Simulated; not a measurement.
**Geometry relaxation, with input and output: H$_{2}$**

The run: geometry relaxation of H$_{2}$. Method and program: RKS PBE0-D4/def2-TZVP.

Figures and captions count atoms from 1; the log counts them from 0 in places.

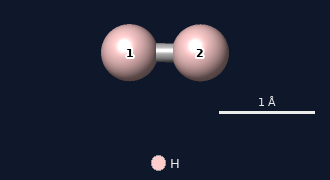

Fig. 1: The input geometry (ball-and-stick view, seen at a tilt; atoms are numbered from 1 in the order of the input).

Input file:
```yaml
crystal:
  periodic: [false, false, false]
  atoms:
    - {symbol: H, position_ang: [-0.028962, 1.152572, 1.602490]}
    - {symbol: H, position_ang: [-0.377969, 1.562700, 1.083108]}
basis:
  gaussian: {orbitals: def2-TZVP}
hamiltonian: {xc: pbe0, dispersion: d4}
relax: {f_tol: 0.005, max_steps: 200}
```

Hardware: 4 threads of Intel Xeon @ 2.50GHz, 180 GiB of memory available, shared host.

Run as:
```bash
dft run in.yaml --threads 4 --pin off --events-out ev --progress --plain --max-ram 9574MiB
```

Log:
```
Functional definition: PBE0
  name "PBE0"
  cite "Adamo & Barone, J. Chem. Phys. 110, 6158 (1999) doi:10.1063/1.478522"
  cite "Perdew, Burke & Ernzerhof, Phys. Rev. Lett. 77, 3865 (1996) doi:10.1103/PhysRevLett.77.3865"
  parent pbe
  parameter a = 0.25
  parameter kappa = 0.804
  parameter beta = 0.06672455060314922
  exchange = (1 - a)*pbe_x(kappa = kappa, mu = beta*pi^2/3) + a*exact_x
  correlation = pbe_c(beta = beta)
88 factors; their error is unknown
mean field evaluation 1: about -31.7048 eV, gradient 5.0e0 eV
mean field evaluation 2: about -31.7888 eV, gradient 7.3e-1 eV
mean field evaluation 4: about -31.7886 eV, gradient 6.0e-2 eV
mean field evaluation 8: about -31.7886 eV, gradient 1.7e-5 eV
mean field -31.78857575 eV, -1.1682086119 hartree, gradient 1.7e-5 eV, S^2 0.000000; 0 other end points of the search recorded, 0 dependent functions left out
the calculation of the forces begins
reference -31.78859163 eV, -1.1682091953 hartree; 1, 1 occupied and 11, 11 virtual orbitals, 88 factors
relax step   1: F+E_penalty+E_count = -31.79018300 eV  Δ(F+E_penalty+E_count) = +0.000e0 eV  max|allowed force component| = 5.131e-2 eV/Å  Δτ_max = 0.0000 Å  (15 SCF iters, accepted)
these checks for a lower state are left out or cut short: starts, cluster_reference, orbital_swaps, neighbouring_geometries, increment
88 factors; their error is unknown
mean field evaluation 16: about -31.7887 eV, gradient 8.4e-6 eV
mean field -31.78865271 eV, -1.1682114398 hartree, gradient 8.4e-6 eV, S^2 0.000000; 0 other end points of the search recorded, 0 dependent functions left out
the calculation of the forces begins
reference -31.78866857 eV, -1.1682120228 hartree; 1, 1 occupied and 11, 11 virtual orbitals, 88 factors
relax step   2: F+E_penalty+E_count = -31.79025926 eV  Δ(F+E_penalty+E_count) = -7.626e-5 eV  max|allowed force component| = 1.145e-3 eV/Å  Δτ_max = 0.0010 Å  (14 SCF iters, accepted)
88 factors; their error is unknown
mean field -31.78865271 eV, -1.1682114398 hartree, gradient 8.5e-6 eV, S^2 0.000000; 1 other end points of the search recorded, 0 dependent functions left out
the calculation of the forces begins
reference -31.78866857 eV, -1.1682120228 hartree; 1, 1 occupied and 11, 11 virtual orbitals, 88 factors
Total energy: -31.79027512 eV, -1.1682710626 hartree
Atom 0 at    -0.029432     1.153124     1.601791 Å, force    -0.000770     0.000905    -0.001145 eV/Å
Atom 1 at    -0.377499     1.562148     1.083807 Å, force     0.000770    -0.000905     0.001145 eV/Å
Dipole moment:    -0.000000     0.000000    -0.000000 e Å
```

Trajectory as extended XYZ (Å, eV, eV/Å), 2 frames, from step=1 to step=2:
```
2
Properties=species:S:1:pos:R:3:forces:R:3 step=1 energy=-31.79018
H    -0.0290    1.1526    1.6025   -0.0345   0.0405  -0.0513
H    -0.3780    1.5627    1.0831    0.0345  -0.0405   0.0513
2
Properties=species:S:1:pos:R:3:forces:R:3 step=2 energy=-31.79026
H    -0.0294    1.1531    1.6018   -0.0008   0.0009  -0.0011
H    -0.3775    1.5621    1.0838    0.0008  -0.0009   0.0011
```

Results in brief:

- outcome: converged
- total energy: −31.7903 eV
- mean-field energy: −31.7887 eV
- dispersion energy: −0.0016 eV
- SCF solution under orbital rotations: stable
- largest force (length of the vector) at the end: 0.002 eV/Å
- dipole moment: 0.00 D
- peak memory: 0.46 GiB

Run time: the PBE0-D4/def2-TZVP relaxation behind this (2 atoms in its input) took 0.3 s on 4 threads of Intel Xeon at 2.5 GHz. The machine was shared with other jobs. The program was a development build.
